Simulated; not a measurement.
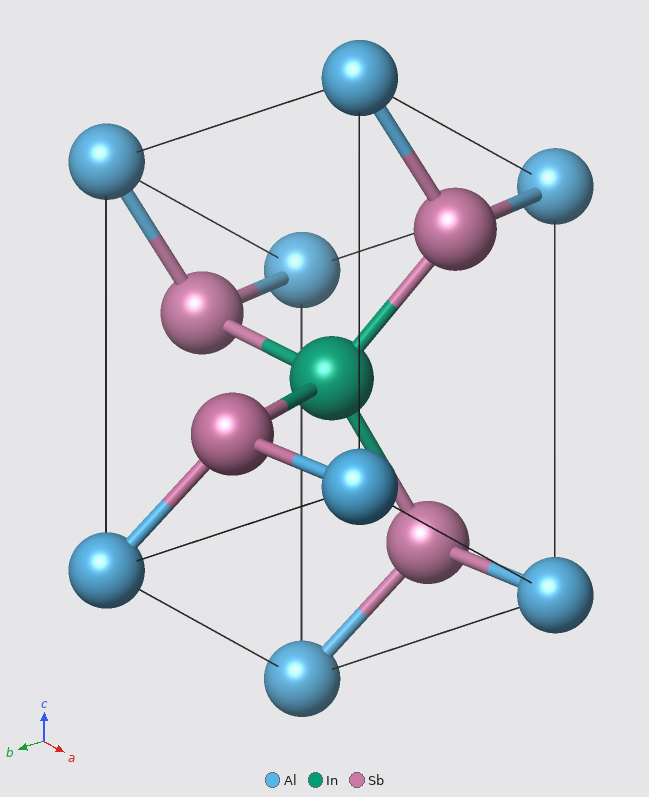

An orthographic ball-and-stick view of the structure, from a general direction. Lines trace the edges of the simulation cell.

Here is the input:
```yaml
crystal:
  lattice:
    - [4.4775490543, 0.0, 0.0]
    - [0.0, 4.4775490543, 0.0]
    - [0.0, 0.0, 6.3307047615]
  atoms:
    - { symbol: Al, position: [-0.0004234275, -0.002786195, 0.0007541837] }
    - { symbol: In, position: [0.5051197061, 0.4985601244, 0.5029466092] }
    - { symbol: Sb, position: [0.0004887105, 0.5014142838, 0.2330440776] }
    - { symbol: Sb, position: [0.4948150109, 0.0028117868, 0.7632551294] }
basis:
  ecutwfc: 420
kpoints:
  mp_grid: { grid: [6, 6, 4] }
hamiltonian:
  xc: pbesol
scf:
  occupations: { method: gaussian, width: 0.05 }
output:
  forces: true
  stress: true
  eigenvalues: true
```
Run as:
```sh
dft run input.yaml --threads 1 --pin off --max-ram 2560MiB --backend cpu --events-out ev --progress --plain --runs-dir out
```

Run with DFT PBEsol, scalar-relativistic, plane waves, PAW and these settings: cutoff 420 eV, k-point mesh 6×6×4, Gaussian smearing of 0.05 eV, no spin polarisation.

Question: Classify it as metallic or gapped, with the value.

Answer: A semiconductor at this level, with a gap of 0.43 eV on the k-mesh (the true edges may lie between mesh points, so the gap can be somewhat smaller).

Question: State the hydrostatic pressure.

Answer: The computed pressure is 0.0 GPa, close to zero.

The initial geometry was a structure listed in the Materials Project. The cell was then strained or its atoms displaced on purpose. It went into a calculation with the program.

Time and hardware: the PBEsol single point behind this (4 atoms in its input) took 31 s of wall time on one thread of Intel Xeon Platinum 8259CL (Skylake/Cascade Lake), with a peak memory of 0.54 GiB. The host was shared, and the program was a development build.
